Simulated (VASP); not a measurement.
# Dielectric calculation of BaTiO3

System: BaTiO3 (P4mm, 5 atoms in the cell).
Method: Kohn-Sham DFT of a periodic cell, PBEsol, VASP PAW PBE potentials, recommended, no spin polarisation (VASP 6.6.1).

The structure derives from an entry of the Crystallography Open Database. It belongs to a series of runs on one base structure; here: grid = ENCUT=500 k=3x3x3 EDIFF=1e-08 PREC=Accurate LREAL=False SIGMA=0.01.

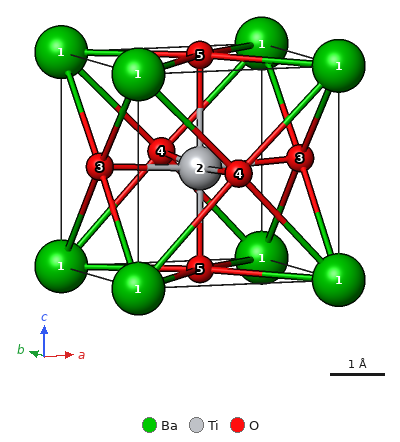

*The structure as given in the input (ball-and-stick view of the cell of the calculation, seen slightly off an axis; atoms are numbered from 1 in the order of the input).*

**INCAR**
```
SYSTEM = BaTiO3
ALGO     = Normal         ! electronic algorithm
EDIFF    = 1E-8           ! SCF threshold, eV
ENCUT    = 500            ! plane-wave cutoff, eV
GGA      = PS             ! functional
ISIF     = 2              ! what is computed and relaxed
ISMEAR   = 0              ! smearing method
LASPH    = .True.         ! aspherical terms in the spheres
LCHARG   = .False.        ! write CHGCAR
LEPSILON = .True.         ! dielectric tensor by DFPT
LREAL    = .False.        ! projectors in reciprocal space
LWAVE    = .False.        ! write WAVECAR
NELM     = 100            ! most SCF steps
PREC     = Accurate       ! precision mode
SIGMA    = 0.01           ! smearing width, eV
```

**KPOINTS**
```
k-points
0
Gamma
  3 3 3
  0 0 0
```

**POSCAR**
```
BaTiO3
1.0
    3.9998000000      0.0000000000      0.0000000000
    0.0000000000      3.9998000000      0.0000000000
    0.0000000000      0.0000000000      4.0180000000
Ba Ti O
1 1 3
Direct
    0.0000000000      0.0000000000      0.0000000000
    0.5000000000      0.5000000000      0.4900000000
    0.0000000000      0.5000000000      0.5170000000
    0.5000000000      0.0000000000      0.5170000000
    0.5000000000      0.5000000000      0.0190000000
```

Hardware: 1 thread of Intel Xeon @ 2.90GHz (Ice Lake), 64 GiB of memory available, shared host.

Command:
```bash
cat potpaw_PBE.64/Ba_sv/POTCAR potpaw_PBE.64/Ti_sv/POTCAR potpaw_PBE.64/O/POTCAR > POTCAR
mpirun -np 1 vasp_std > vasp.out
```

**OSZICAR**
```
N       E                     dE             d eps       ncg     rms          rms(c)
DAV:   1     0.453583355190E+03    0.45358E+03   -0.20604E+04   288   0.176E+03
DAV:   2     0.717258932207E+00   -0.45287E+03   -0.44511E+03   328   0.484E+02
DAV:   3    -0.499663944129E+02   -0.50684E+02   -0.48813E+02   416   0.149E+02
DAV:   4    -0.521566454517E+02   -0.21903E+01   -0.21889E+01   392   0.298E+01
DAV:   5    -0.522313880702E+02   -0.74743E-01   -0.74740E-01   400   0.398E+00    0.227E+01
DAV:   6    -0.420633275027E+02    0.10168E+02   -0.69225E+01   448   0.758E+01    0.979E+00
DAV:   7    -0.420678981596E+02   -0.45707E-02   -0.10300E+01   376   0.231E+01    0.632E+00
DAV:   8    -0.419154090414E+02    0.15249E+00   -0.12265E+00   360   0.105E+01    0.229E+00
DAV:   9    -0.419237166656E+02   -0.83076E-02   -0.20552E-01   368   0.320E+00    0.950E-01
DAV:  10    -0.419188468770E+02    0.48698E-02   -0.83157E-02   360   0.221E+00    0.645E-01
[... 259 further cycles ...]
RMM:  16    -0.114433365462E+01   -0.58900E-04   -0.51912E-04   615   0.700E-03    0.200E-03
RMM:  17    -0.114440433300E+01   -0.70678E-04   -0.54032E-04   582   0.602E-03    0.147E-03
RMM:  18    -0.114442294635E+01   -0.18613E-04   -0.33155E-04   641   0.447E-03    0.181E-03
RMM:  19    -0.114448663753E+01   -0.63691E-04   -0.35566E-04   640   0.452E-03    0.113E-03
RMM:  20    -0.114447556977E+01    0.11068E-04   -0.20889E-04   566   0.323E-03    0.196E-03
RMM:  21    -0.114448573537E+01   -0.10166E-04   -0.20338E-04   557   0.244E-03    0.247E-03
RMM:  22    -0.114449187836E+01   -0.61430E-05   -0.11246E-04   493   0.181E-03    0.275E-03
RMM:  23    -0.114449744360E+01   -0.55652E-05   -0.86803E-05   509   0.143E-03    0.295E-03
RMM:  24    -0.114449876419E+01   -0.13206E-05   -0.43607E-05   487   0.109E-03    0.313E-03
RMM:  25    -0.114449773312E+01    0.10311E-05   -0.30878E-05   475   0.902E-04    0.326E-03
```

**Parts of OUTCAR**
```
SYSTEM = BaTiO3
   EDIFF = 1E-8
   ENCUT = 500
   GGA = PS
   ISIF = 2
   ISMEAR = 0
   LASPH = .True.
   LEPSILON = .True.
   LREAL = .False.
   NELM = 100
   PREC = Accurate

 Found      6 irreducible k-points:

 Following reciprocal coordinates:
            Coordinates               Weight
  0.000000  0.000000  0.000000      1.000000
  0.333333  0.000000  0.000000      4.000000
  0.333333  0.333333  0.000000      4.000000
  0.000000  0.000000  0.333333      2.000000
  0.333333  0.000000  0.333333      8.000000
  0.333333  0.333333  0.333333      8.000000
   k-points           NKPTS =      6   k-points in BZ     NKDIM =      6   number of bands    NBANDS=     24
   number of dos      NEDOS =    301   number of ions     NIONS =      5
   total plane-waves  NPLWV =  27000
   dimension x,y,z NGX =    30 NGY =   30 NGZ =   30
   dimension x,y,z NGXF=    60 NGYF=   60 NGZF=   60
   ions per type =               1   1   3
   NGX,Y,Z   is equivalent  to a cutoff of  12.47, 12.47, 12.41 a.u.
   NGXF,Y,Z  is equivalent  to a cutoff of  24.94, 24.94, 24.83 a.u.
 SYSTEM =  BaTiO3
   PREC   = accura    normal or accurate (medium, high low for compatibility)
   ISTART =      0    job   : 0-new  1-cont  2-samecut
   ICHARG =      2    charge: 1-file 2-atom 10-const
   ISPIN  =      1    spin polarized calculation?
   LNONCOLLINEAR =      F non collinear calculations
   LSORBIT =      F    spin-orbit coupling
   LASPH  =      T    aspherical Exc in radial PAW
   ENCUT  =  500.0 eV  36.75 Ry    6.06 a.u.   7.29  7.29  7.33*2*pi/ulx,y,z
   NELM   =    100;   NELMIN=  2; NELMDL= -5     # of ELM steps
   EDIFF  = 0.1E-07   stopping-criterion for ELM
   LREAL  =      F    real-space projection
   EDIFFG = 0.1E-06   stopping-criterion for IOM
   NSW    =      0    number of steps for IOM
   IBRION =     -1    ionic relax: 0-MD 1-quasi-New 2-CG
   NFREE  =      0    steps in history (QN), initial steepest desc. (CG)
   ISIF   =      2    stress and relaxation
   ISYM   =      2    0-nonsym 1-usesym 2-fastsym
   POTIM  = 0.5000    time-step for ionic-motion
   TEBEG  =    0.0;   TEEND  =   0.0 temperature during run
   PSTRESS=    0.0 pullay stress
   NELECT =      40.0000    total number of electrons
   NUPDOWN=      -1.0000    fix difference up-down
   EMIN   =  10.00;   EMAX   =-10.00  energy-range for DOS
   EFERMI =   0.00;   METHOD = LEGACY
   ISMEAR =     0;   SIGMA  =   0.01  broadening in eV -4-tet -1-fermi 0-gaus
   EFERMI_NEDOS =   21; number of points for ismear=-14 and -15
   IALGO  =     38    algorithm
   IMIX   =      4    mixing-type and parameters
     AMIX     =   0.40;   BMIX     =  1.00
     AMIX_MAG =   1.60;   BMIX_MAG =  1.00
  volume/ion in A,a.u.               =      12.86        86.76
  Fermi-wavevector in a.u.,A,eV,Ry     =   1.397653  2.641181 26.578078  1.953434
  Thomas-Fermi vector in A             =   2.520888
   LORBIT       =      0    0 simple, 1 ext, 2 COOP (PROOUT), +10 PAW based schemes
   GGA     = PS    functional components
   LHFCALC =     F    Hartree Fock is set to
   AEXX    =    0.0000 exact exchange contribution
   IVDW    =     0    specifies the selected vdW correction
   LEPSILON=     T    determine dielectric tensor
   LRPA    =     F    only Hartree local field effects (RPA)
 non-spin polarized calculation
 Gauss-broadening in eV      SIGMA  =   0.01
  energy-cutoff  :      500.00
  volume of cell :       64.28
 maximum number of plane-waves:      1647
 NGX is ok and might be reduce to    30
   NGX = 15   NGY = 15   NGZ = 15

--------------------------------------- Ionic step        1  -------------------------------------------

 number of electron      39.9999978 magnetization

 E-fermi :   3.6041     XC(G=0): -11.4999     alpha+bet :-14.5047

 val. band max:        3.4237901795   @ k =   0.0000   0.0000   0.0000
 cond. band min:       5.3928582541   @ k =   0.0000   0.0000   0.0000
 fundamental gap:      1.9690680746
 Fermi energy:         3.6040657806

 k-point     1 :       0.0000    0.0000    0.0000
  band No.  band energies     occupation
      1     -52.6822      2.00000
      2     -29.0290      2.00000
      3     -29.0052      2.00000
      4     -29.0052      2.00000
      5     -21.0981      2.00000
      6     -13.1269      2.00000
      7     -12.4581      2.00000
      8     -12.4042      2.00000
      9      -6.2784      2.00000
     10      -6.2784      2.00000
     11      -6.2763      2.00000
     12       1.3532      2.00000
     13       1.3608      2.00000
     14       1.3608      2.00000
     15       2.4700      2.00000
     16       2.4700      2.00000
     17       2.5616      2.00000
     18       3.4149      2.00000
     19       3.4238      2.00000
     20       3.4238      2.00000
     21       5.3929      0.00000
     22       5.6201      0.00000
     23       5.6201      0.00000
     24       7.6568      0.00000

 k-point     2 :       0.3333    0.0000    0.0000
  band No.  band energies     occupation
      1     -52.6814      2.00000
      2     -29.0454      2.00000
      3     -29.0274      2.00000
      4     -29.0036      2.00000
      5     -21.0065      2.00000
      6     -13.2852      2.00000
      7     -12.4152      2.00000
      8     -12.2276      2.00000
      9      -6.1497      2.00000
     10      -6.1477      2.00000
     11      -5.9589      2.00000
     12       0.0825      2.00000
     13       1.0165      2.00000
     14       1.0383      2.00000
     15       1.7210      2.00000
     16       1.9218      2.00000
     17       1.9382      2.00000
     18       2.1403      2.00000
     19       2.8891      2.00000
     20       2.9964      2.00000
     21       5.7197      0.00000
     22       6.7810      0.00000
     23       6.7964      0.00000
     24       7.7286      0.00000

 k-point     3 :       0.3333    0.3333    0.0000
  band No.  band energies     occupation
      1     -52.6806      2.00000
      2     -29.0433      2.00000
      3     -29.0427      2.00000
      4     -29.0258      2.00000
      5     -20.9393      2.00000
      6     -13.0246      2.00000
      7     -12.3726      2.00000
      8     -12.3058      2.00000
      9      -6.3095      2.00000
     10      -6.1015      2.00000
     11      -5.9941      2.00000
     12      -0.2495      2.00000
     13       0.2375      2.00000
     14       0.2436      2.00000
     15       1.0291      2.00000
     16       1.2406      2.00000
     17       2.0384      2.00000
     18       2.4579      2.00000
     19       2.6622      2.00000
     20       3.3701      2.00000
     21       6.7442      0.00000
     22       6.8838      0.00000
     23       7.1714      0.00000
     24       8.3632      0.00000

 k-point     4 :       0.0000    0.0000    0.3333
  band No.  band energies     occupation
      1     -52.6814      2.00000
      2     -29.0676      2.00000
      3     -29.0037      2.00000
      4     -29.0037      2.00000
      5     -21.0098      2.00000
      6     -13.2562      2.00000
      7     -12.3762      2.00000
      8     -12.3024      2.00000
      9      -6.1553      2.00000
     10      -6.1553      2.00000
     11      -5.9416      2.00000
     12       0.0373      2.00000
     13       1.0243      2.00000
     14       1.0243      2.00000
     15       1.8444      2.00000
     16       1.8444      2.00000
     17       1.8985      2.00000
     18       2.0404      2.00000
     19       3.0942      2.00000
     20       3.0942      2.00000
     21       5.5138      0.00000
     22       6.8640      0.00000
     23       6.8640      0.00000
     24       7.6570      0.00000

 k-point     5 :       0.3333    0.0000    0.3333
  band No.  band energies     occupation
      1     -52.6806      2.00000
      2     -29.0651      2.00000
      3     -29.0430      2.00000
      4     -29.0022      2.00000
      5     -20.9422      2.00000
      6     -12.9895      2.00000
      7     -12.4225      2.00000
      8     -12.3005      2.00000
      9      -6.2972      2.00000
     10      -6.0833      2.00000
     11      -6.0024      2.00000
     12      -0.2449      2.00000
     13       0.0716      2.00000
     14       0.3649      2.00000
     15       0.9892      2.00000
     16       1.2263      2.00000
     17       2.2669      2.00000
     18       2.3192      2.00000
     19       2.7229      2.00000
     20       3.3008      2.00000
     21       6.7882      0.00000
     22       6.9057      0.00000
     23       7.1683      0.00000
     24       8.3908      0.00000

 k-point     6 :       0.3333    0.3333    0.3333
  band No.  band energies     occupation
      1     -52.6799      2.00000
      2     -29.0632      2.00000
      3     -29.0412      2.00000
      4     -29.0409      2.00000
      5     -20.8850      2.00000
      6     -12.6469      2.00000
      7     -12.3152      2.00000
      8     -12.2668      2.00000
      9      -6.6903      2.00000
     10      -6.6779      2.00000
     11      -6.2348      2.00000
     12      -0.3237      2.00000
     13       0.2091      2.00000
     14       0.2351      2.00000
     15       0.6830      2.00000
     16       1.2079      2.00000
     17       1.2097      2.00000
     18       3.0972      2.00000
     19       3.1288      2.00000
     20       3.3646      2.00000
     21       7.3298      0.00000
     22       7.3588      0.00000
     23       7.3862      0.00000
     24      10.3307      0.00000

  FORCE on cell =-STRESS in cart. coord.  units (eV):
  Direction    XX          YY          ZZ          XY          YZ          ZX
  --------------------------------------------------------------------------------------
  -------------------------------------------------------------------------------------
  Total       -0.9228728     -0.9228728     -0.4646997      0.0000000     -0.0000000      0.0000000
  in kB      -23.0020174    -23.0020174    -11.5823457      0.0000000     -0.0000000      0.0000000
  external PRESSURE =     -19.1954601 kB  Pullay stress =       0.0000000 kB

 VOLUME and BASIS-vectors are now :
 -----------------------------------------------------------------------------
  energy-cutoff  :      500.00
  volume of cell :       64.28
      direct lattice vectors                 reciprocal lattice vectors
     3.999800000  0.000000000  0.000000000     0.250012501  0.000000000  0.000000000
     0.000000000  3.999800000  0.000000000     0.000000000  0.250012501  0.000000000
     0.000000000  0.000000000  4.018000000     0.000000000  0.000000000  0.248880040

 POSITION                                       TOTAL-FORCE (eV/Angst)
 -----------------------------------------------------------------------------------
      0.00000      0.00000      0.00000        -0.000000     -0.000000      0.040575
      1.99990      1.99990      1.96882        -0.000000     -0.000000     -0.531880
      0.00000      1.99990      2.07731         0.000000     -0.000000      0.006115
      1.99990      0.00000      2.07731        -0.000000     -0.000000      0.006115
      1.99990      1.99990      0.07634        -0.000000      0.000000      0.479076
 -----------------------------------------------------------------------------------
    total drift:                                0.000000      0.000000      0.000152

  FREE ENERGIE OF THE ION-ELECTRON SYSTEM (eV)
  ---------------------------------------------------
  free  energy   TOTEN  =       -41.9137767889 eV

  energy  without entropy=      -41.9137767889  energy(sigma->0) =      -41.91377679

 HEAD OF MICROSCOPIC STATIC DIELECTRIC TENSOR (INDEPENDENT PARTICLE, excluding Hartree and local field effects)
 ------------------------------------------------------
           7.983321     0.000000     0.000000
           0.000000     7.983321     0.000000
           0.000000     0.000000     7.617676
 ------------------------------------------------------

 Free energy of the ion-electron system (eV)
  ---------------------------------------------------
  ---------------------------------------------------
  free energy    TOTEN  =        -1.26212667 eV

  energy without entropy =       -1.26212667

------------------------ aborting loop because EDIFF is reached ----------------------------------------

--------------------------------------- Ionic step        2  -------------------------------------------

------------------------ aborting loop because EDIFF is reached ----------------------------------------

--------------------------------------- Ionic step        3  -------------------------------------------

 Free energy of the ion-electron system (eV)
  ---------------------------------------------------
  ---------------------------------------------------
  free energy    TOTEN  =        -1.14449773 eV

  energy without entropy =       -1.14449773

------------------------ aborting loop because EDIFF is reached ----------------------------------------

 PIEZOELECTRIC TENSOR FIELD DIRECTION 3  (e Angst)
 -----------------------------------------------------------------------------
    -0.49831  0.00000  0.00000           (  0.05912  0.00000  0.00000)
     0.00000 -0.49831 -0.00000           (  0.00000  0.05912 -0.00000)
     0.00000 -0.00000 -0.36927           (  0.00000 -0.00000 -0.72052)

 PIEZOELECTRIC TENSOR FIELD DIRECTION 3  (C/m^2)
 -----------------------------------------------------------------------------
    -0.12420  0.00000  0.00000
     0.00000 -0.12420 -0.00000
     0.00000 -0.00000 -0.09204

 MACROSCOPIC STATIC DIELECTRIC TENSOR (including local field effects in DFT)
 ------------------------------------------------------
           7.779718    -0.000000     0.000000
           0.000000     7.779718     0.000000
           0.000000     0.000000     7.123213
 ------------------------------------------------------

 PIEZOELECTRIC TENSOR (including local field effects)  for field in x, y, z        (e  Angst)
          XX          YY          ZZ          XY          YZ          ZX
  --------------------------------------------------------------------------------
  x     0.00000     0.00000     0.00000     0.00000     0.00000    -0.42415
  y    -0.00000     0.00000     0.00000     0.00000    -0.42415     0.00000
  z    -0.49831    -0.49831    -0.36927     0.00000     0.00000     0.00000

 PIEZOELECTRIC TENSOR (including local field effects)  for field in x, y, z        (C/m^2)
          XX          YY          ZZ          XY          YZ          ZX
  --------------------------------------------------------------------------------
  x     0.00000     0.00000     0.00000     0.00000     0.00000    -0.10572
  y    -0.00000     0.00000     0.00000     0.00000    -0.10572     0.00000
  z    -0.12420    -0.12420    -0.09204     0.00000     0.00000     0.00000

 BORN EFFECTIVE CHARGES (including local field effects) (in |e|, cummulative output)
 ---------------------------------------------------------------------------------
 ion    1
    1     2.83755     0.00000     0.00000
    2     0.00000     2.83755    -0.00000
    3     0.00000     0.00000     2.88508
 ion    2
    1     8.40085     0.00000     0.00000
    2     0.00000     8.40085     0.00000
    3     0.00000     0.00000     7.16376
 ion    3
    1    -6.64327     0.00000     0.00000
    2     0.00000    -2.46238     0.00000
    3     0.00000     0.00000    -2.06391
 ion    4
    1    -2.46238     0.00000     0.00000
    2     0.00000    -6.64327     0.00000
    3     0.00000     0.00000    -2.06391
 ion    5
    1    -2.13276     0.00000     0.00000
    2     0.00000    -2.13276     0.00000
    3     0.00000     0.00000    -5.92101
```

**CONTCAR**
```
BaTiO3
   1.00000000000000
     3.9998000000000000    0.0000000000000000    0.0000000000000000
     0.0000000000000000    3.9998000000000000    0.0000000000000000
     0.0000000000000000    0.0000000000000000    4.0179999999999998
  Ba              Ti              O
     1     1     3
Direct
     0.0000000000000000    0.0000000000000000    0.0000000000000000
     0.5000000000000000    0.5000000000000000    0.4900000000000020
     0.0000000000000000    0.5000000000000000    0.5170000000000030
     0.5000000000000000    0.0000000000000000    0.5170000000000030
     0.5000000000000000    0.5000000000000000    0.0189999999999984

  0.00000000E+00  0.00000000E+00  0.00000000E+00
  0.00000000E+00  0.00000000E+00  0.00000000E+00
  0.00000000E+00  0.00000000E+00  0.00000000E+00
  0.00000000E+00  0.00000000E+00  0.00000000E+00
  0.00000000E+00  0.00000000E+00  0.00000000E+00
```

**Key numbers**

```csv
quantity,value
outcome,converged
space group (tolerance 0.01 Å),P4mm (99)
electrons treated,40
Fermi energy of the self-consistent step,3.604 eV
gap on the k-point mesh,1.97 eV
"ε∞ (xx, yy, zz)","7.78, 7.78, 7.12"
wall time,5.2 min
peak memory,0.2 GiB
```

Settings chosen away from the usual ones: grid = ENCUT=500 k=3x3x3 EDIFF=1e-08 PREC=Accurate LREAL=False SIGMA=0.01. The settings depart from the standard set-up of this series, which can bear on the numbers.
